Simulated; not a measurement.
# Zn3CdS4: properties of a relaxed candidate, part 2 of 2

Aim: for this structure of Zn3CdS4, compute bands, density of states and charges, tighten the relaxation, compute its phonons and repeat the electronic structure at other levels of theory.

DFT PBE, scalar-relativistic, plane waves, PAW.

## 4. A further run, with the input changed

input.yaml

```yaml
crystal:
  lattice:
    - [3.9175950975, 0.0, 0.0]
    - [0.0, 7.8765779643, 0.0]
    - [0.0, 0.0, 5.5733041381]
  atoms:
    - { symbol: Zn, position: [0.5, 0.2594452761, 0.4995121718] }
    - { symbol: Zn, position: [0.0, 0.5, 0.9990687567] }
    - { symbol: Zn, position: [0.5, 0.7405547239, 0.4995121718] }
    - { symbol: Cd, position: [0.0, 0.0, 0.9979873618] }
    - { symbol: S, position: [0.5, 0.0, 0.2864155264] }
    - { symbol: S, position: [0.0, 0.265063739, 0.7380442776] }
    - { symbol: S, position: [0.5, 0.5, 0.2414154564] }
    - { symbol: S, position: [0.0, 0.734936261, 0.7380442776] }
basis:
  ecutwfc: 30
kpoints:
  mp_grid: { grid: [8, 4, 6] }
hamiltonian:
  xc: pbe
scf:
  occupations: { method: fixed }
  max_iter: 60
output:
  forces: true
  eigenvalues: true
  stress: true
```

Command:

```
> dft run input.yaml --threads 1 --pin off --max-ram 2560MiB --backend cpu --events-out ev --progress --plain --runs-dir out
```

Standard output:

```text
Warning: basis.ecutwfc = 30 eV is below the records' recommended 420 eV, and the density's cutoff is lower with it unless basis.ecutrho_ratio is high enough to keep the records' density cutoff: compare with a run at a higher cutoff
Warning: RAYON_NUM_THREADS=1 ignored (pool sized by the plan → 1); use --threads N
[... 10 set-up lines as earlier in the session ...]
Crystal: 8 atoms, lattice volume = 171.977 Å³
Basis set: ecut = 30 eV, 65 PW (Γ), exchange–correlation on 16×30×20 points (8 copies of the dense FFT grid, shifted against one another)
Bands: 48, of which v1, the nominal top of the filled ones, is band 40 counted from 1 (39 counted from 0)
[... 2 set-up lines as earlier in the session ...]
k-points: 60 of 192 (time reversal used)
[... 10 set-up lines as earlier in the session ...]
SCF iter   1: F=—  HF=-20399.736346 eV  |F-HF|=—  |Δ(HF+E_count)|=         —  Δρ=1.49e0  dr2=3.91e3  ethr=1.77e-3  ⟨swp⟩=1.0  Hψ=3850  notcnv=0
preconditioner: auto → Resta (q_TF=auto, 2.402 Å⁻¹)  ε∞=5.4  [insulator: Δε(μ)=0.013 eV  Ē_g=11.984 eV  n_scr=44 (ndim 8)  ℏωp=25.0 eV  f_vac=0.368  ε∞_Penn≈5.4  vacuum switching on, ρ_ref=1.0e-2 e/Å³]
SCF iter   2: F=—  HF=-18755.718040 eV  |F-HF|=—  |Δ(HF+E_count)|=    1.64e3  Δρ=9.22e-1  dr2=1.59e3  ethr=1.77e-3  ⟨swp⟩=4.5  Hψ=16053  notcnv=0  defer=297
SCF iter   3: F=—  HF=-17486.728112 eV  |F-HF|=—  |Δ(HF+E_count)|=    1.27e3  Δρ=1.56e-1  dr2=8.83e1  ethr=1.77e-3  ⟨swp⟩=3.5  Hψ=8586  notcnv=0  defer=308
SCF iter   4: F=—  HF=-17425.434381 eV  |F-HF|=—  |Δ(HF+E_count)|=    6.13e1  Δρ=4.84e-2  dr2=7.07e0  ethr=1.77e-3  ⟨swp⟩=2.6  Hψ=5711  notcnv=0  defer=324
SCF iter   5: F=—  HF=-17420.659552 eV  |F-HF|=—  |Δ(HF+E_count)|=    4.77e0  Δρ=1.02e-2  dr2=3.18e-1  ethr=1.77e-3  ⟨swp⟩=1.9  Hψ=3972  notcnv=0  defer=295
SCF iter   6: F=—  HF=-17420.508215 eV  |F-HF|=—  |Δ(HF+E_count)|=   1.51e-1  Δρ=2.58e-3  dr2=3.33e-2  ethr=3.98e-4  ⟨swp⟩=2.0  Hψ=3302  notcnv=0  defer=327
SCF iter   7: F=—  HF=-17420.494433 eV  |F-HF|=—  |Δ(HF+E_count)|=   1.38e-2  Δρ=9.44e-4  dr2=3.96e-3  ethr=4.16e-5  ⟨swp⟩=2.0  Hψ=3591  notcnv=0  defer=337
SCF iter   8: F=—  HF=-17420.491804 eV  |F-HF|=—  |Δ(HF+E_count)|=   2.63e-3  Δρ=2.73e-4  dr2=2.98e-4  ethr=4.95e-6  ⟨swp⟩=1.8  Hψ=3085  notcnv=0  defer=328
SCF iter   9: F=—  HF=-17420.491602 eV  |F-HF|=—  |Δ(HF+E_count)|=   2.01e-4  Δρ=5.82e-5  dr2=1.25e-5  ethr=3.73e-7  ⟨swp⟩=1.9  Hψ=3132  notcnv=0  defer=299
SCF iter  10: F=—  HF=-17417.307166 eV  |F-HF|=—  |Δ(HF+E_count)|=    3.18e0  Δρ=7.63e-4  dr2=2.38e-3  ethr=1.57e-8  ⟨swp⟩=4.6  Hψ=8463  notcnv=0  defer=354
[... 40 lines left out ...]
SCF iter  51: F=—  HF=-17417.306361 eV  |F-HF|=—  |Δ(HF+E_count)|=   2.45e-6  Δρ=8.23e-5  dr2=2.91e-5  ethr=1.57e-8  ⟨swp⟩=1.0  Hψ=2740  notcnv=0  defer=342
SCF iter  52: F=—  HF=-17417.306363 eV  |F-HF|=—  |Δ(HF+E_count)|=   1.89e-6  Δρ=1.16e-4  dr2=5.77e-5  ethr=1.57e-8  ⟨swp⟩=1.6  Hψ=2808  notcnv=0  defer=342
SCF iter  53: F=—  HF=-17417.306360 eV  |F-HF|=—  |Δ(HF+E_count)|=   3.17e-6  Δρ=7.67e-5  dr2=2.53e-5  ethr=1.57e-8  ⟨swp⟩=1.1  Hψ=2757  notcnv=0  defer=342
SCF iter  54: F=—  HF=-17417.306359 eV  |F-HF|=—  |Δ(HF+E_count)|=   8.30e-7  Δρ=7.28e-5  dr2=2.27e-5  ethr=1.57e-8  ⟨swp⟩=1.0  Hψ=2740  notcnv=0  defer=342
SCF iter  55: F=—  HF=-17417.306365 eV  |F-HF|=—  |Δ(HF+E_count)|=   5.59e-6  Δρ=1.21e-4  dr2=6.25e-5  ethr=1.57e-8  ⟨swp⟩=1.1  Hψ=2747  notcnv=0  defer=342  recentre
SCF iter  56: F=—  HF=-17417.306364 eV  |F-HF|=—  |Δ(HF+E_count)|=   9.03e-7  Δρ=1.18e-4  dr2=5.98e-5  ethr=1.57e-8  ⟨swp⟩=1.0  Hψ=2740  notcnv=0  defer=342
SCF iter  57: F=—  HF=-17417.306362 eV  |F-HF|=—  |Δ(HF+E_count)|=   2.24e-6  Δρ=8.38e-5  dr2=3.01e-5  ethr=1.57e-8  ⟨swp⟩=1.8  Hψ=2863  notcnv=0  defer=342
SCF iter  58: F=—  HF=-17417.306360 eV  |F-HF|=—  |Δ(HF+E_count)|=   2.04e-6  Δρ=7.48e-5  dr2=2.40e-5  ethr=1.57e-8  ⟨swp⟩=8.3  Hψ=9341  notcnv=0
SCF iter  59: F=—  HF=-17417.306366 eV  |F-HF|=—  |Δ(HF+E_count)|=   6.05e-6  Δρ=1.23e-4  dr2=6.53e-5  ethr=1.57e-8  ⟨swp⟩=1.2  Hψ=6060  notcnv=0  recentre
SCF iter  60: F=—  HF=-17417.306365 eV  |F-HF|=—  |Δ(HF+E_count)|=   1.22e-6  Δρ=1.20e-4  dr2=6.15e-5  ethr=1.57e-8  ⟨swp⟩=1.0  Hψ=5860  notcnv=0
Error: did not converge after 60 iterations: dr2 = 6.15e-5 (threshold 1.00e-7), under the density mixer `msr1`, which `scf.mixing.algorithm: auto` chose by the deck's other keys (type `scf.mixing.algorithm: msr1` to keep it); at k-index 59, counted from 0 in this SCF's own list of k-points, the highest band that the last eigensolve's fill by count filled, 23.607736 eV, and the lowest that it left empty, 23.608573 eV, lay 8.367e-4 eV apart, the closest at any k-point: where those lie closer than the levels still move from one iteration to the next, and no symmetry of the run holds them equal, such a fill need not settle, and opposed starting moments at zero total moment, or else a narrow smearing, may settle it (`scf.occupations.method`, Limitations, in the input reference); raise `scf.max_iter`, which need not help a stalled SCF, or adjust the mixing (`scf.mixing`) or, under a smearing, its width (`scf.occupations.width`, in either direction: another width is another result); this SCF holds its density and magnetisation to the symmetry operations that it keeps, and cannot end on a state that breaks one of them: if the state sought breaks one, re-run with `crystal.symmetry.detect: false`, without `crystal.symmetry.time_reversal: true`, on a non-collinear deck whose state breaks time reversal, with `crystal.symmetry.time_reversal: false` beside it (there exact exchange or a DFT+U term alone can polarise the run; a magnetic state wants starting moments), where the deck allows it (that run may end on another state, and need not converge either); this run sums exchange and correlation on more points than the dense box has (`basis.xc_grid`), where a deck that converges on the dense box may not converge: try another level (where the key is left out runs that use forces, runs that use the stress, dielectric runs by a finite field, finite-displacement phonons, runs of phonons.displacement_patterns under a GGA or a meta-GGA, phonons by method: dfpt, dielectric runs by the response, runs on support functions, runs on PAW files under a meta-GGA or a hybrid on one, runs at kind: all_electron or under a hybrid on a GGA, runs under a text's formulas of a gradient, and runs on PAW files that evaluate rPW86 or Becke's exchange or LYP's correlation can take a finer level, which can go by the root key accuracy; a number is taken as typed), or, where it is served, `1`, the dense box, on which forces and the stress change with where the atoms sit on the grid; a lower level also moves a field's Born charges, by the response (dielectric, § Limitations, in the input reference) or by a finite field; under a meta-GGA, try another mixer (`scf.mixing.algorithm: anderson` or `broyden`); mind that the stability of the state on which such a run converges can go unchecked at the default of `scf.lower_state_search`; see `basis.xc_grid`, Limitations — the other mixer that `auto` picks from is left to try (`scf.mixing.algorithm: broyden`); it can need more iterations, either can converge an SCF that the other leaves open, and the two can end on different states; the input reference at `scf.mixing.algorithm` says more, and from which start to try it
```

Run time: 17 s. Hardware: 1 thread of Arm Neoverse V1, shared host; peak memory 0.27 GiB.

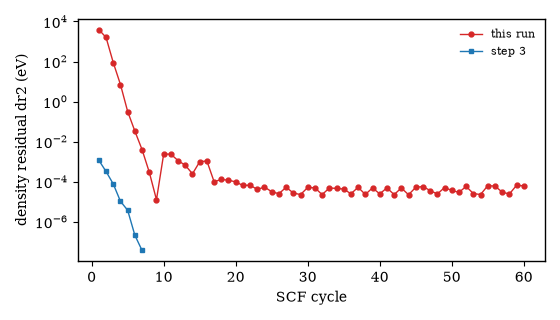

Convergence of the two runs.

## 5. Diagnosis

After 60 cycles the loop was ended unconverged. The density residual dr2 goes down and up again; it began at 3.9e3, its best value was 1.3e-5 and its last 6.2e-5 eV (threshold 1.0e-7). Its last energy is not a result.

In the input, basis.ecutwfc is 30. The basis cutoff is far too low: the plane waves can't represent the orbitals near the cores. The potentials' recommended cutoff is 420 eV.

What to do: set basis.ecutwfc to 420.

## 6. Force constants and dispersion

input.yaml

```yaml
crystal:
  lattice:
    - [3.9175950975, 0.0, 0.0]
    - [0.0, 7.8765779643, 0.0]
    - [0.0, 0.0, 5.5733041381]
  atoms:
    - { symbol: Zn, position: [0.5, 0.2594452761, 0.4995121718] }
    - { symbol: Zn, position: [0.0, 0.5, 0.9990687567] }
    - { symbol: Zn, position: [0.5, 0.7405547239, 0.4995121718] }
    - { symbol: Cd, position: [0.0, 0.0, 0.9979873618] }
    - { symbol: S, position: [0.5, 0.0, 0.2864155264] }
    - { symbol: S, position: [0.0, 0.265063739, 0.7380442776] }
    - { symbol: S, position: [0.5, 0.5, 0.2414154564] }
    - { symbol: S, position: [0.0, 0.734936261, 0.7380442776] }
basis:
  ecutwfc: 420
kpoints:
  mp_grid: { grid: [8, 4, 6] }
hamiltonian:
  xc: pbe
scf:
  occupations: { method: fixed }
output:
  eigenvalues: true
phonons:
  method: dfpt
  dielectric: true
  rigid_motions: translations
  eigenvectors: true
  qmesh: [2, 1, 1]
  temperatures: { t_max: 1000, t_step: 100 }
  qpath:
    path:
      - [[0.0, 0.0, 0.0], [0.5, 0.0, 0.0], [0.5, 0.5, 0.0], [0.0, 0.5, 0.0], [0.0, 0.0, 0.0], [0.0, 0.0, 0.5], [0.5, 0.0, 0.5], [0.5, 0.5, 0.5], [0.0, 0.5, 0.5], [0.0, 0.0, 0.5]]
      - [[0.5, 0.0, 0.0], [0.5, 0.0, 0.5]]
      - [[0.0, 0.5, 0.0], [0.0, 0.5, 0.5]]
      - [[0.5, 0.5, 0.0], [0.5, 0.5, 0.5]]
    npoints: 8
```

Command:

```
> dft run input.yaml --threads 1 --pin off --max-ram 2560MiB --backend cpu --events-out ev --progress --plain --runs-dir out
```

Standard output:

```text
Warning: phonons: the dynamical matrix that this run interpolates holds no multipole term above the dipole-dipole one, and a site of this crystal is no centre of inversion, so its interpolated transverse optical and acoustic branches and sound speeds can stay off near Gamma, and the density of states and the thermodynamics with them. What a run solves at a wave vector of phonons.qpoints, Gamma apart, where the deck admits one, is free of this, and under fd what a larger phonons.supercell samples
Warning: RAYON_NUM_THREADS=1 ignored (pool sized by the plan → 1); use --threads N
[... 10 set-up lines as earlier in the session ...]
Crystal: 8 atoms, lattice volume = 171.977 Å³
Basis set: ecut = 420 eV, 3401 PW (Γ), exchange–correlation on 54×108×80 points (8 copies of the dense FFT grid, shifted against one another)
Bands: 48, of which v1, the nominal top of the filled ones, is band 40 counted from 1 (39 counted from 0)
[... 1 set-up line as earlier in the session ...]
k-points: 100 of 192 (irreducible under 1 space group operation, time reversal used)
[... 10 set-up lines as earlier in the session ...]
SCF iter   1: F=—  HF=-21825.935540 eV  |F-HF|=—  |Δ(HF+E_count)|=         —  Δρ=6.61e-4  dr2=1.16e-3  ethr=1.77e-3  ⟨swp⟩=5.0  Hψ=15183  notcnv=0  defer=521
preconditioner: auto → Resta (q_TF=auto, 2.402 Å⁻¹)  ε∞=6.2  [insulator: Δε(μ)=1.628 eV  Ē_g=10.555 eV  n_scr=44 (ndim 8)  ℏωp=24.0 eV  f_vac=0.057  ε∞_Penn≈6.2]
SCF iter   2: F=—  HF=-21825.937665 eV  |F-HF|=—  |Δ(HF+E_count)|=   2.13e-3  Δρ=4.33e-4  dr2=3.21e-4  ethr=1.45e-6  ⟨swp⟩=2.7  Hψ=10720  notcnv=0  defer=600
SCF iter   3: F=—  HF=-21825.937816 eV  |F-HF|=—  |Δ(HF+E_count)|=   1.51e-4  Δρ=2.53e-4  dr2=7.61e-5  ethr=4.02e-7  ⟨swp⟩=2.0  Hψ=7873  notcnv=0  defer=589
SCF iter   4: F=—  HF=-21825.937794 eV  |F-HF|=—  |Δ(HF+E_count)|=   2.25e-5  Δρ=7.40e-5  dr2=1.04e-5  ethr=9.52e-8  ⟨swp⟩=2.0  Hψ=7204  notcnv=0  defer=439
SCF iter   5: F=—  HF=-21825.937793 eV  |F-HF|=—  |Δ(HF+E_count)|=   1.11e-6  Δρ=3.85e-5  dr2=3.72e-6  ethr=1.30e-8  ⟨swp⟩=2.5  Hψ=7118  notcnv=0  defer=355
SCF iter   6: F=—  HF=-21825.937794 eV  |F-HF|=—  |Δ(HF+E_count)|=   1.58e-6  Δρ=1.14e-5  dr2=2.14e-7  ethr=4.64e-9  ⟨swp⟩=2.0  Hψ=8101  notcnv=0  defer=323
SCF iter   7: F=—  HF=-21825.937794 eV  |F-HF|=—  |Δ(HF+E_count)|=   2.60e-7  Δρ=5.11e-6  dr2=3.65e-8  ethr=2.67e-10  ⟨swp⟩=2.0  Hψ=8404  notcnv=0  defer=323
SCF iter   8: F=—  HF=-21825.937795 eV  |F-HF|=—  |Δ(HF+E_count)|=   3.93e-8  Δρ=1.17e-6  dr2=1.82e-9  ethr=4.56e-11  ⟨swp⟩=2.0  Hψ=8028  notcnv=0  defer=323
SCF iter   9: F=—  HF=-21825.937795 eV  |F-HF|=—  |Δ(HF+E_count)|=   3.02e-9  Δρ=1.13e-6  dr2=1.30e-9  ethr=2.28e-12  ⟨swp⟩=2.0  Hψ=8104  notcnv=0  defer=323
SCF iter  10: F=-21825.937795 eV  HF=-21825.937795 eV  |F-HF|=7.28e-12  |Δ(HF+E_count)|=  5.93e-10  Δρ=1.99e-7  dr2=5.14e-11  ethr=1.00e-12  ⟨swp⟩=12.9  Hψ=33325  notcnv=0
SCF 1 converged in 10 iterations: F = -21825.937795 eV  dr2 = 5.14e-11
DFPT response loops at Γ: preconditioner auto → Resta (q_TF=auto, 2.402 Å⁻¹)  ε∞=6.1 (no band partly filled); β = 1.00, the filter's whole step (`scf.mixing.beta` (0.50) is not read by the response loops at its default; to damp them type it under 1.00, their step now; it binds the ground state too); Broyden in place of MSR1
the response loops of the zone centre start from zero, take more passes and end by a threshold: the memory limit or budget leaves too little room for the subspace of the ground state's own states beside the solves, or none could be made (phonons.method)
```

Wall time 54 min (1 thread of Arm Neoverse V1, shared host).

It was stopped at the time limit.

## 7. Linear response at Γ

Changes to input.yaml since step 6:

```diff
@@ -29,10 +29 @@
   eigenvectors: true
-  qmesh: [2, 1, 1]
-  temperatures: { t_max: 1000, t_step: 100 }
-  qpath:
-    path:
-      - [[0.0, 0.0, 0.0], [0.5, 0.0, 0.0], [0.5, 0.5, 0.0], [0.0, 0.5, 0.0], [0.0, 0.0, 0.0], [0.0, 0.0, 0.5], [0.5, 0.0, 0.5], [0.5, 0.5, 0.5], [0.0, 0.5, 0.5], [0.0, 0.0, 0.5]]
-      - [[0.5, 0.0, 0.0], [0.5, 0.0, 0.5]]
-      - [[0.0, 0.5, 0.0], [0.0, 0.5, 0.5]]
-      - [[0.5, 0.5, 0.0], [0.5, 0.5, 0.5]]
-    npoints: 8
```

Command:

```
> dft run input.yaml --threads 1 --pin off --max-ram 2560MiB --backend cpu --events-out ev --progress --plain --runs-dir out
```

Standard output:

```text
Warning: RAYON_NUM_THREADS=1 ignored (pool sized by the plan → 1); use --threads N
[... 10 set-up lines as earlier in the session ...]
Crystal: 8 atoms, lattice volume = 171.977 Å³
Basis set: ecut = 420 eV, 3401 PW (Γ), exchange–correlation on 54×108×80 points (8 copies of the dense FFT grid, shifted against one another)
Bands: 48, of which v1, the nominal top of the filled ones, is band 40 counted from 1 (39 counted from 0)
[... 1 set-up line as earlier in the session ...]
k-points: 100 of 192 (irreducible under 1 space group operation, time reversal used)
[... 10 set-up lines as earlier in the session ...]
SCF iter   1: F=—  HF=-21825.935540 eV  |F-HF|=—  |Δ(HF+E_count)|=         —  Δρ=6.61e-4  dr2=1.16e-3  ethr=1.77e-3  ⟨swp⟩=5.0  Hψ=15183  notcnv=0  defer=521
preconditioner: auto → Resta (q_TF=auto, 2.402 Å⁻¹)  ε∞=6.2  [insulator: Δε(μ)=1.628 eV  Ē_g=10.555 eV  n_scr=44 (ndim 8)  ℏωp=24.0 eV  f_vac=0.057  ε∞_Penn≈6.2]
SCF iter   2: F=—  HF=-21825.937665 eV  |F-HF|=—  |Δ(HF+E_count)|=   2.13e-3  Δρ=4.33e-4  dr2=3.21e-4  ethr=1.45e-6  ⟨swp⟩=2.7  Hψ=10720  notcnv=0  defer=600
SCF iter   3: F=—  HF=-21825.937816 eV  |F-HF|=—  |Δ(HF+E_count)|=   1.51e-4  Δρ=2.53e-4  dr2=7.61e-5  ethr=4.02e-7  ⟨swp⟩=2.0  Hψ=7873  notcnv=0  defer=589
SCF iter   4: F=—  HF=-21825.937794 eV  |F-HF|=—  |Δ(HF+E_count)|=   2.25e-5  Δρ=7.40e-5  dr2=1.04e-5  ethr=9.52e-8  ⟨swp⟩=2.0  Hψ=7204  notcnv=0  defer=439
SCF iter   5: F=—  HF=-21825.937793 eV  |F-HF|=—  |Δ(HF+E_count)|=   1.11e-6  Δρ=3.85e-5  dr2=3.72e-6  ethr=1.30e-8  ⟨swp⟩=2.5  Hψ=7118  notcnv=0  defer=355
SCF iter   6: F=—  HF=-21825.937794 eV  |F-HF|=—  |Δ(HF+E_count)|=   1.58e-6  Δρ=1.14e-5  dr2=2.14e-7  ethr=4.64e-9  ⟨swp⟩=2.0  Hψ=8101  notcnv=0  defer=323
SCF iter   7: F=—  HF=-21825.937794 eV  |F-HF|=—  |Δ(HF+E_count)|=   2.60e-7  Δρ=5.11e-6  dr2=3.65e-8  ethr=2.67e-10  ⟨swp⟩=2.0  Hψ=8404  notcnv=0  defer=323
SCF iter   8: F=—  HF=-21825.937795 eV  |F-HF|=—  |Δ(HF+E_count)|=   3.93e-8  Δρ=1.17e-6  dr2=1.82e-9  ethr=4.56e-11  ⟨swp⟩=2.0  Hψ=8028  notcnv=0  defer=323
SCF iter   9: F=—  HF=-21825.937795 eV  |F-HF|=—  |Δ(HF+E_count)|=   3.02e-9  Δρ=1.13e-6  dr2=1.30e-9  ethr=2.28e-12  ⟨swp⟩=2.0  Hψ=8104  notcnv=0  defer=323
SCF iter  10: F=-21825.937795 eV  HF=-21825.937795 eV  |F-HF|=7.28e-12  |Δ(HF+E_count)|=  5.93e-10  Δρ=1.99e-7  dr2=5.14e-11  ethr=1.00e-12  ⟨swp⟩=12.9  Hψ=33325  notcnv=0
SCF 1 converged in 10 iterations: F = -21825.937795 eV  dr2 = 5.14e-11
DFPT response loops at Γ: preconditioner auto → Resta (q_TF=auto, 2.402 Å⁻¹)  ε∞=6.1 (no band partly filled); β = 1.00, the filter's whole step (`scf.mixing.beta` (0.50) is not read by the response loops at its default; to damp them type it under 1.00, their step now; it binds the ground state too); Broyden in place of MSR1
the response loops of the zone centre start from zero, take more passes and end by a threshold: the memory limit or budget leaves too little room for the subspace of the ground state's own states beside the solves, or none could be made (phonons.method)
```

Wall time 18 min (1 thread of Arm Neoverse V1, shared host).

Time ran out before the run ended; nothing from it is used below.

## 8. The same geometry with PBEsol

input.yaml

```yaml
crystal:
  lattice:
    - [3.9174755865, 0.0, 0.0]
    - [0.0, 7.8764459749, 0.0]
    - [0.0, 0.0, 5.5735993578]
  atoms:
    - { symbol: Zn, position: [0.5, 0.2595380738, 0.4995239782] }
    - { symbol: Zn, position: [0.0, 0.5, 0.9989734021] }
    - { symbol: Zn, position: [0.5, 0.7404619262, 0.4995239782] }
    - { symbol: Cd, position: [0.0, 0.0, 0.998071076] }
    - { symbol: S, position: [0.5, 0.0, 0.2864414131] }
    - { symbol: S, position: [0.0, 0.2650595506, 0.7380365333] }
    - { symbol: S, position: [0.5, 0.5, 0.2413930858] }
    - { symbol: S, position: [0.0, 0.7349404494, 0.7380365333] }
basis:
  ecutwfc: 420
kpoints:
  mp_grid: { grid: [8, 4, 6] }
  band_path:
    path:
      - [[0.0, 0.0, 0.0], [0.5, 0.0, 0.0], [0.5, 0.5, 0.0], [0.0, 0.5, 0.0], [0.0, 0.0, 0.0], [0.0, 0.0, 0.5], [0.5, 0.0, 0.5], [0.5, 0.5, 0.5], [0.0, 0.5, 0.5], [0.0, 0.0, 0.5]]
      - [[0.5, 0.0, 0.0], [0.5, 0.0, 0.5]]
      - [[0.0, 0.5, 0.0], [0.0, 0.5, 0.5]]
      - [[0.5, 0.5, 0.0], [0.5, 0.5, 0.5]]
    npoints: 14
hamiltonian:
  xc: pbesol
scf:
  occupations: { method: gaussian, width: 0.02 }
  n_extra_bands: 20
output:
  forces: true
  stress: true
  eigenvalues: true
  populations: true
  dos: { projected: true, de: 0.02, nscf_kmesh: { grid: [12, 6, 9] } }
  bader: true
  write_density: true
  write_potential: true
  elf: true
  volumetric_format: npy
```

Command:

```
> dft run input.yaml --threads 1 --pin off --max-ram 2560MiB --backend cpu --events-out ev --progress --plain --runs-dir out
```

Standard output:

```text
Warning: RAYON_NUM_THREADS=1 ignored (pool sized by the plan → 1); use --threads N
scf.n_extra_bands = 20 over 40 filled bands (N_el = 80.0): the run solves 60 bands
[... 5 set-up lines as earlier in the session ...]
Functional definition: PBEsol
  exchange = pbesol_x
  correlation = pbesol_c
Crystal: 8 atoms, lattice volume = 171.978 Å³
Basis set: ecut = 420 eV, 3401 PW (Γ), exchange–correlation on 54×108×80 points (8 copies of the dense FFT grid, shifted against one another)
Bands: 60, of which v1, the nominal top of the filled ones, is band 40 counted from 1 (39 counted from 0)
[... 2 set-up lines as earlier in the session ...]
k-points: 60 of 192 (time reversal used)
[... 4 set-up lines as earlier in the session ...]
PAW frozen core: Zn, regenerated for the run's functional, and the local potential with it (the file was generated under x = pbe(κ = 0.804, μ = 0.2195149727645171), c = pbe(β = 0.06672455060314922))
PAW frozen core: Cd, regenerated for the run's functional, and the local potential with it (the file was generated under x = pbe(κ = 0.804, μ = 0.2195149727645171), c = pbe(β = 0.06672455060314922))
PAW frozen core: S, regenerated for the run's functional, and the local potential with it (the file was generated under x = pbe(κ = 0.804, μ = 0.2195149727645171), c = pbe(β = 0.06672455060314922))
[... 5 set-up lines as earlier in the session ...]
Functional: x = pbesol(κ = 0.804, μ = 0.12345679012345678), c = pbesol(β = 0.046)
SCF iter   1: F=—  HF=-21572.387393 eV  |F-HF|=—  |Δ(HF+E_count)|=         —  Δρ=5.36e-3  dr2=6.40e-2  ethr=1.77e-3  ⟨swp⟩=6.6  Hψ=15299  notcnv=0  defer=250
preconditioner: auto → Resta (q_TF=auto, 2.402 Å⁻¹)  ε∞=4.5  [insulator: Δε(μ)=1.439 eV  Ē_g=12.806 eV  σ=0.020 eV  W_gap=1.00  n_scr=44 (ndim 8)  ℏωp=24.0 eV  f_vac=0.057  D(μ)=0.00/eV (n_scr^D=0)  ε∞_Penn≈4.5]
SCF iter   2: F=—  HF=-21572.370507 eV  |F-HF|=—  |Δ(HF+E_count)|=   1.69e-2  Δρ=1.93e-3  dr2=1.09e-2  ethr=8.00e-5  ⟨swp⟩=3.0  Hψ=6625  notcnv=0  defer=852
SCF iter   3: F=—  HF=-21572.368470 eV  |F-HF|=—  |Δ(HF+E_count)|=   2.04e-3  Δρ=1.20e-3  dr2=1.77e-3  ethr=1.36e-5  ⟨swp⟩=2.0  Hψ=5116  notcnv=0  defer=852
SCF iter   4: F=—  HF=-21572.367860 eV  |F-HF|=—  |Δ(HF+E_count)|=   6.10e-4  Δρ=3.84e-4  dr2=2.61e-4  ethr=2.21e-6  ⟨swp⟩=2.0  Hψ=4461  notcnv=0  defer=852
SCF iter   5: F=—  HF=-21572.367991 eV  |F-HF|=—  |Δ(HF+E_count)|=   1.31e-4  Δρ=1.19e-4  dr2=3.06e-5  ethr=3.27e-7  ⟨swp⟩=2.3  Hψ=4711  notcnv=0  defer=852
SCF iter   6: F=—  HF=-21572.367986 eV  |F-HF|=—  |Δ(HF+E_count)|=   5.26e-6  Δρ=4.60e-5  dr2=2.69e-6  ethr=3.82e-8  ⟨swp⟩=2.0  Hψ=5088  notcnv=0  defer=852
SCF iter   7: F=—  HF=-21572.367990 eV  |F-HF|=—  |Δ(HF+E_count)|=   4.07e-6  Δρ=1.15e-5  dr2=2.28e-7  ethr=3.36e-9  ⟨swp⟩=2.0  Hψ=5065  notcnv=0  defer=852
SCF iter   8: F=-21572.367990 eV  HF=-21572.367990 eV  |F-HF|=1.30e-8  |Δ(HF+E_count)|=   3.22e-7  Δρ=3.37e-6  dr2=1.71e-8  ethr=1.25e-10  ⟨swp⟩=15.5  Hψ=26608  notcnv=0
SCF 1 converged in 8 iterations: F = -21572.367990 eV  dr2 = 1.71e-8
NSCF: frozen V_eff on 172 k-points
NSCF: frozen V_eff on 140 k-points
```

Wall time 6.3 min (1 thread of Arm Neoverse V1, shared host).

Time ran out before the run ended; nothing from it is used below.

## 9. Summary of results

This closing draws on all 2 parts.

```
     quantity                                   value
          gap             1.64 eV, direct on the path
Bader charges  Zn +0.89, Cd +0.85, S -0.89 to -0.87 e
```

**Reading.** It has a gap of 1.64 eV, with the valence top at Γ and the conduction bottom at Γ on the path. Of the projected weight, the top eV of the valence band is S 3p (91 %), and the lowest eV of the conduction band Zn 4s (38 %) and S 3s (24 %). Bader charges reach 0.9 e, yet ELF peaks on the S–Zn line (0.90): the bond is polar, with a covalent part.
